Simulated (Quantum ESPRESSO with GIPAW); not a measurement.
# ¹⁵N powder pattern of LiBC₄N₄ at rest

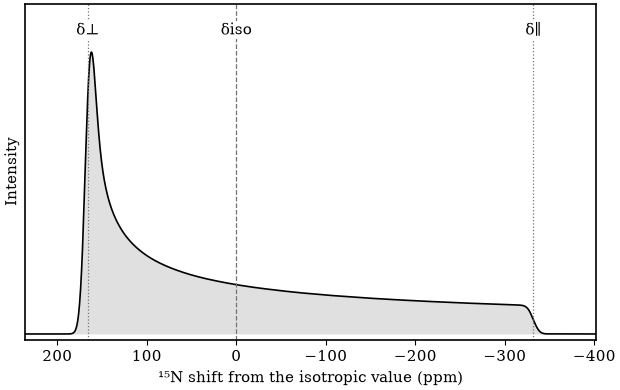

LiBC₄N₄ in the cubic space group P4̄3m. Shieldings were computed by the GIPAW method with PBE in Quantum ESPRESSO, after the atoms had been relaxed in the given cell. The plot shows what the N site would give in a powder that doesn't spin, from the shielding tensor alone; couplings to other nuclei are left out, and 12 ppm of broadening is added. No reference line is used, so all values count from the isotropic shift.

Each N atom has one C at 1.16 Å. Two of the three principal shifts coincide, so the pattern has one high edge at δ⊥ = 166.0 ppm, where the field lies across the unique axis, and runs out at δ∥ = −331.9 ppm, where it lies along it. Far more crystallites have the axis across the field than along it, which is why the edge at δ⊥ is the high one. The span is 497.9 ppm. Fast spinning at the magic angle would gather all this into one line at zero, the mean of the three. The most shielded direction (δ₃₃) points along the short bond to C.

Wall times in the study that this comes from, which may hold more runs than are used here (PBE, LiBC4N4, 10 atoms, k-mesh 4×4×4, cutoff 55 Ry), all on 4 MPI ranks of Arm Neoverse V2, shared host:

| program | run | wall time |
| --- | --- | --- |
| Quantum ESPRESSO | SCF | 22 s |
| Quantum ESPRESSO's gipaw.x | NMR shieldings | 3 min |

Each time is that of one step. Some steps read the files of earlier runs, which need not all be listed here.

[This study's Quantum ESPRESSO runs used a patched development version (8.0dev).]
